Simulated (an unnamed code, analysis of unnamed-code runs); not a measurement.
# A hop of Li in Li5NCl2 (R-3m), charge +1, part 2 of 4

How high is the barrier when Li changes place in Li5NCl2 (R-3m)? The case: Li_i hop between interstitial places, charge +1, in a cell of 72 host atoms with 1 Li put in.

unnamed code; plane-wave PAW DFT, PBEsol; nudged elastic band between two relaxed defect structures at fixed charge in a uniform background.

So far: Set-up; Relaxation of the start point, charge +1.

**2. Relaxation of the start point, charge +1 (continued)**

Level of this step: plane-wave PAW DFT, PBEsol; relaxation of all atoms of a defect supercell at fixed charge in a uniform background (unnamed code).

Relaxation path:

```csv
step,energy less that of the first step (eV),largest force component (eV/Å)
1,0.0000,1.5941
2,-0.8944,0.7312
3,-1.2238,0.2015
4,-1.2748,0.0877
5,-1.2774,0.0166
6,-1.2775,0.0029
```

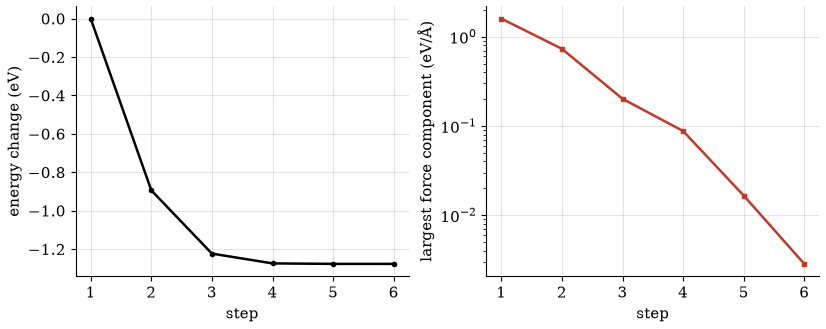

Energy and largest force along the relaxation.

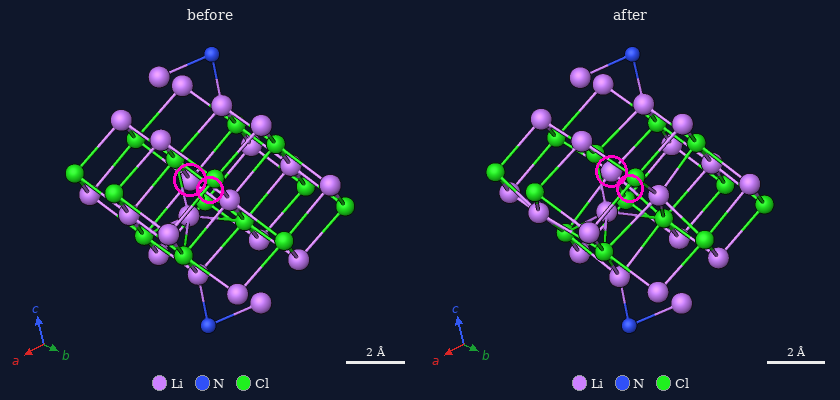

Before and after: the atoms that start within 5 Å of the centre. Li33, which moves most, is ringed if it is among them. A ring with no atom in it marks the middle of the ideal hop.

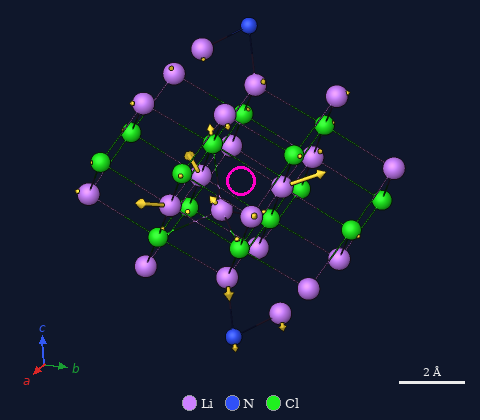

Displacements in the relaxation from the typed sites near the centre, exaggerated; the longest in the cell stands for 0.45 Å. A ring marks the middle of the ideal hop wherever no atom is near it.

The atoms that moved most (Å, from the sites as typed, ahead of the random displacement):

```csv
atom,dx,dy,dz,length
Li33,0.374,-0.217,0.132,0.452
Li41,-0.374,-0.209,0.126,0.447
Li57,-0.007,0.426,0.127,0.444
Li35,0.006,-0.005,-0.177,0.177
Cl39,0.017,-0.010,0.135,0.137
Li73,0.019,0.075,0.108,0.132
Li44,0.000,-0.009,-0.112,0.112
Li60,0.007,0.003,-0.112,0.112
```

Neighbours of Li73 at the end:

```csv
atom,distance (Å)
Cl39,2.168
Cl72,2.218
Cl48,2.220
Cl64,2.220
Li35,2.431
Li33,2.597
Li57,2.611
Li41,2.612
```

Numbers from this step:

* free energy: -31923.6918 eV
* r.m.s. move of the farther half of the atoms: 0.03501 Å
* largest move from the ideal geometry of this structure, a common shift of the far atoms taken out: 0.4517 Å

The relaxation gained 1.277 eV and ended with a largest force component of 0.0029 eV/Å.

**3. Relaxation of the end point, charge +1**

The end point is relaxed in the same cell and settings, so that the two energies compare. Atoms more than 3.2 Å from the middle of the hop start where the first relaxation left them, the nearer ones on or close to their ideal places, with small random displacements.

File qp1.end/input.yaml:

```yaml
crystal:
  lattice:
    - [-5.40730521, 9.36572736, -2.0e-08]
    - [-10.81461042, 0.0, 0.0]
    - [-1.80243507, 1.04063639, 9.46197695]
  atoms:
    - { symbol: Li, position: [0.16570825, 0.16624746, 0.49877765] }
    - { symbol: Li, position: [0.02111631, 0.02160553, 0.80218384] }
    - { symbol: Li, position: [0.3111025, 0.31166948, 0.1997593] }
    - { symbol: Li, position: [0.1082008, 0.10871287, 0.02336505] }
    - { symbol: Li, position: [0.2240707, 0.22457007, 0.98142634] }
    - { symbol: "N", position: [-0.00065374, -0.00015168, 0.00225395] }
    - { symbol: Cl, position: [0.2611009, 0.26154512, 0.6503764] }
    - { symbol: Cl, position: [0.07190691, 0.07238337, 0.34698596] }
    - { symbol: Li, position: [0.16582689, 0.50141392, 0.49876267] }
    - { symbol: Li, position: [0.02667929, 0.35174786, 0.80041847] }
    - { symbol: Li, position: [0.31103518, 0.64401944, 0.19928303] }
    - { symbol: Li, position: [0.10772309, 0.44245426, 0.02302991] }
    - { symbol: Li, position: [0.22428038, 0.55767247, 0.9781152] }
    - { symbol: "N", position: [-0.00030091, 0.33328315, 0.00024868] }
    - { symbol: Cl, position: [0.26064798, 0.59398132, 0.65416814] }
    - { symbol: Cl, position: [0.07518186, 0.40447083, 0.34315765] }
    - { symbol: Li, position: [0.16666667, 0.83333333, 0.5] }
    - { symbol: Li, position: [0.02197957, 0.69075689, 0.80052365] }
    - { symbol: Li, position: [0.31047942, 0.97810206, 0.20009023] }
    - { symbol: Li, position: [0.10827238, 0.7749382, 0.02387488] }
    - { symbol: Li, position: [0.22261425, 0.89203441, 0.98047936] }
    - { symbol: "N", position: [-0.00070096, 0.66704599, 0.00040534] }
    - { symbol: Cl, position: [0.26064798, 0.92731465, 0.65416814] }
    - { symbol: Cl, position: [0.07201502, 0.73876651, 0.34683139] }
    - { symbol: Li, position: [0.50090342, 0.16634066, 0.49877438] }
    - { symbol: Li, position: [0.35121219, 0.02719771, 0.80042463] }
    - { symbol: Li, position: [0.64350932, 0.31156371, 0.19929081] }
    - { symbol: Li, position: [0.44194109, 0.10823335, 0.02305232] }
    - { symbol: Li, position: [0.55715542, 0.224798, 0.97807988] }
    - { symbol: "N", position: [0.3327823, 0.00020112, 0.00025706] }
    - { symbol: Cl, position: [0.59446213, 0.25776759, 0.65558489] }
    - { symbol: Cl, position: [0.40397456, 0.07574852, 0.34310555] }
    - { symbol: Li, position: [0.5, 0.5, 0.5] }
    - { symbol: Li, position: [0.352901, 0.35342426, 0.80085624] }
    - { symbol: Li, position: [0.64432282, 0.64432282, 0.20109462] }
    - { symbol: Li, position: [0.44195436, 0.44246223, 0.02121675] }
    - { symbol: Li, position: [0.55810168, 0.55860451, 0.97089249] }
    - { symbol: "N", position: [0.33275886, 0.33328891, 0.00052275] }
    - { symbol: Cl, position: [0.59398132, 0.59398132, 0.65416814] }
    - { symbol: Cl, position: [0.40410011, 0.40462707, 0.34367011] }
    - { symbol: Li, position: [0.5, 0.83333333, 0.5] }
    - { symbol: Li, position: [0.35567718, 0.68901051, 0.79890538] }
    - { symbol: Li, position: [0.64386873, 0.97878558, 0.20028445] }
    - { symbol: Li, position: [0.44169527, 0.77679512, 0.01358598] }
    - { symbol: Li, position: [0.55765002, 0.89266559, 0.97431023] }
    - { symbol: "N", position: [0.33260276, 0.66740071, -0.00066437] }
    - { symbol: Cl, position: [0.59412595, 0.93087084, 0.65471072] }
    - { symbol: Cl, position: [0.40601868, 0.73935202, 0.34583186] }
    - { symbol: Li, position: [0.83581298, 0.16050296, 0.50233559] }
    - { symbol: Li, position: [0.69022133, 0.02251011, 0.80054955] }
    - { symbol: Li, position: [0.97756524, 0.31102257, 0.2000805] }
    - { symbol: Li, position: [0.77441358, 0.1087863, 0.02391389] }
    - { symbol: Li, position: [0.89153712, 0.22310229, 0.98044845] }
    - { symbol: "N", position: [0.66653436, -0.00019241, 0.00042495] }
    - { symbol: Cl, position: [0.92958691, 0.25800556, 0.65514869] }
    - { symbol: Cl, position: [0.73827404, 0.0725417, 0.34682515] }
    - { symbol: Li, position: [0.83333333, 0.5, 0.5] }
    - { symbol: Li, position: [0.69166622, 0.34925609, 0.79970474] }
    - { symbol: Li, position: [0.97829353, 0.64437484, 0.20027444] }
    - { symbol: Li, position: [0.77629717, 0.44219569, 0.01357797] }
    - { symbol: Li, position: [0.89215158, 0.55817092, 0.97428214] }
    - { symbol: "N", position: [0.66688909, 0.33310866, -0.0006583] }
    - { symbol: Cl, position: [0.93042849, 0.59452735, 0.65474513] }
    - { symbol: Cl, position: [0.73935202, 0.40601868, 0.34583186] }
    - { symbol: Li, position: [0.83618873, 0.83670144, 0.50234065] }
    - { symbol: Li, position: [0.69142225, 0.69200005, 0.79204575] }
    - { symbol: Li, position: [0.97724545, 0.97775162, 0.20262927] }
    - { symbol: Li, position: [0.77612064, 0.77662725, 0.01556364] }
    - { symbol: Li, position: [0.89126799, 0.89179262, 0.98090855] }
    - { symbol: "N", position: [0.66783066, 0.66832707, -0.0100459] }
    - { symbol: Cl, position: [0.92737703, 0.92786255, 0.65534837] }
    - { symbol: Cl, position: [0.73935202, 0.73935202, 0.34583186] }
    - { symbol: Li, position: [0.3897, 0.7091, 0.5721] }
total_charge: 1
basis:
  ecutwfc: 420
  xc_grid: 2
hamiltonian:
  xc: pbesol
kpoints:
  mp_grid: { grid: [1, 1, 1] }
scf:
  occupations: { method: fixed }
  max_iter: 120
output:
  forces: true
relax:
  f_tol: 0.015
  max_steps: 70
  random_displacement: { amplitude: 0.01, seed: 2512 }
```

Started as:

```sh
$ dft run input.yaml --threads 4 --pin off --max-ram 7536MiB --backend cpu --events-out ev --progress --plain --runs-dir out
```

Numbers of over 12 decimals in the logs are rounded to 6 here.

Output:

```text
[...]
Crystal: 73 atoms, lattice volume = 958.372 Å³
Basis set: ecut = 420 eV, 18707 PW (Γ), exchange–correlation on 150×150×144 points (8 copies of the dense FFT grid, shifted against one another)
Bands: 227, of which v1, the nominal top of the filled ones, is band 154 counted from 1 (153 counted from 0)
Symmetry: 1 space group operations
k-points: 1
[...]
SCF iter   1: F=—  HF=-31922.662703 eV  |F-HF|=—  |Δ(HF+E_count)|=         —  Δρ=2.35e-3  dr2=1.75e-1  ethr=1.77e-3  ⟨swp⟩=6.0  Hψ=717  notcnv=0  defer=70
[...]
SCF iter   7: F=-31922.589657 eV  HF=-31922.589656 eV  |F-HF|=3.38e-7  |Δ(HF+E_count)|=   9.96e-6  Δρ=1.73e-5  dr2=3.09e-6  ethr=1.83e-9  ⟨swp⟩=2.0  Hψ=608  notcnv=0
SCF 1 converged in 7 iterations: F = -31922.589657 eV  dr2 = 3.09e-6
[...]
--- Relaxed structure (7 steps of the walk, 7 accepted, 0 SCFs on fresh bases) ---
  F+E_penalty+E_count = -31923.69168954 eV   max|allowed force component| = 8.244e-3 eV/Å
  atoms:
    - { symbol: Li, position: [0.163830, 0.172759, 0.497812] }
    - { symbol: Li, position: [0.021943, 0.022394, 0.799991] }
    [... 12 atoms left out ...]
    - { symbol: Cl, position: [0.263609, 0.596582, 0.648252] }
    [... 7 atoms left out ...]
    - { symbol: Cl, position: [0.263532, 0.925236, 0.649848] }
    [... 9 atoms left out ...]
    - { symbol: Li, position: [0.523665, 0.455839, 0.486343] }
    [... 1 atom left out ...]
    - { symbol: Li, position: [0.650733, 0.641157, 0.200402] }
    [... 3 atoms left out ...]
    - { symbol: Cl, position: [0.592244, 0.596522, 0.649802] }
    [... 1 atom left out ...]
    - { symbol: Li, position: [0.524810, 0.858048, 0.485757] }
    - { symbol: Li, position: [0.354116, 0.687338, 0.817195] }
    [... 5 atoms left out ...]
    - { symbol: Cl, position: [0.408621, 0.741830, 0.331026] }
    [... 15 atoms left out ...]
    - { symbol: Cl, position: [0.741924, 0.403363, 0.345063] }
    [... 8 atoms left out ...]
    - { symbol: Li, position: [0.383159, 0.716196, 0.560192] }
[key lines of the parts left out:]
SCF converged after 3 iterations
Free energy (F): -31923.691690 eV
Fermi energy:    4.762399 eV
```

The job ended after 8.8 s (4 threads of AMD EPYC 9R45, shared host; peak memory 1 GiB; 31 s of CPU time).

Step by step:

```csv
step,energy less that of the first step (eV),largest force component (eV/Å)
1,0.0000,1.2893
2,-0.7953,0.5947
3,-1.0701,0.2137
4,-1.0945,0.1456
5,-1.0947,0.0842
6,-1.1020,0.0082
7,-1.1020,0.0082
```

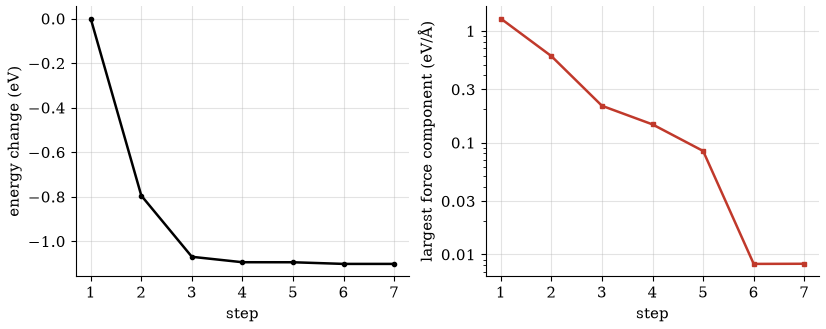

Energy and largest force along the relaxation.

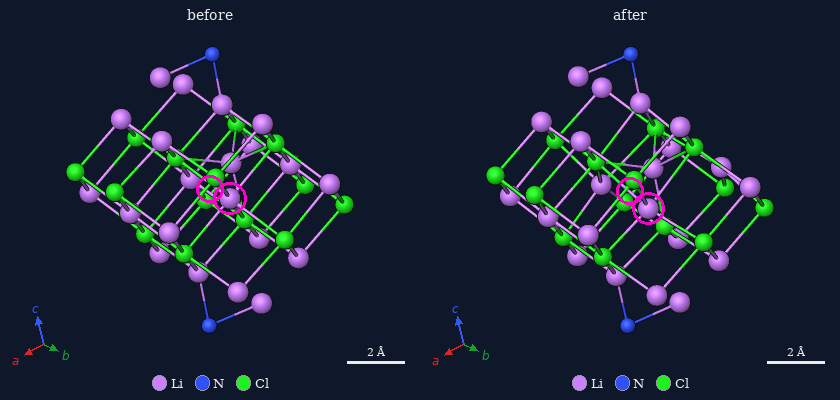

Before and after: the atoms that start within 5 Å of the centre. Li41, which moves most, is ringed if it is among them. A ring with no atom in it marks the middle of the ideal hop.

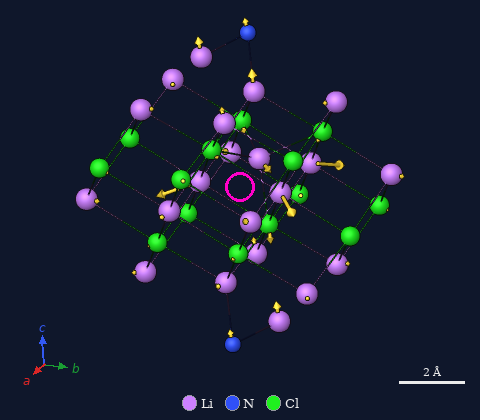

Displacements in the relaxation from the typed sites near the centre, exaggerated; the longest in the cell stands for 0.45 Å. A ring marks the middle of the ideal hop wherever no atom is near it.

The atoms that moved most (Å, from the sites as typed, ahead of the random displacement):

```csv
atom,dx,dy,dz,length
Li41,-0.376,0.218,-0.135,0.455
Li33,0.374,0.208,-0.129,0.447
Li17,0.008,-0.426,-0.130,0.445
Li42,-0.007,0.005,0.173,0.173
Li37,-0.005,0.016,0.150,0.151
Li44,-0.005,0.015,0.145,0.146
Cl48,-0.014,0.009,-0.140,0.141
Li73,-0.020,-0.073,-0.113,0.136
```

Neighbours of Li73 at the end:

```csv
atom,distance (Å)
Cl48,2.168
Cl15,2.219
Cl23,2.220
Cl39,2.220
Li42,2.432
Li41,2.598
Li33,2.611
Li17,2.612
```

Read from the output:

```
free energy                                                                                       : -31923.6917 eV
r.m.s. move of the farther half of the atoms                                                      : 0.03578 Å
largest move from the ideal geometry of this structure, a common shift of the far atoms taken out : 0.4539 Å
```

The relaxation gained 1.102 eV and ended with a largest force component of 0.0082 eV/Å. The end lies within 1 meV of the start.

(Continued in part 3 of 4.)

[Logs are printed without paths, hosts, clocks, repeated set-up lines and the standing remarks that a program may print on its own settings, such as how far it seeks lower states.]

[Hosts, paths, dates, database ids (printed as entryN), source tags and the programs' standing remarks are cut or masked in the printed files.]
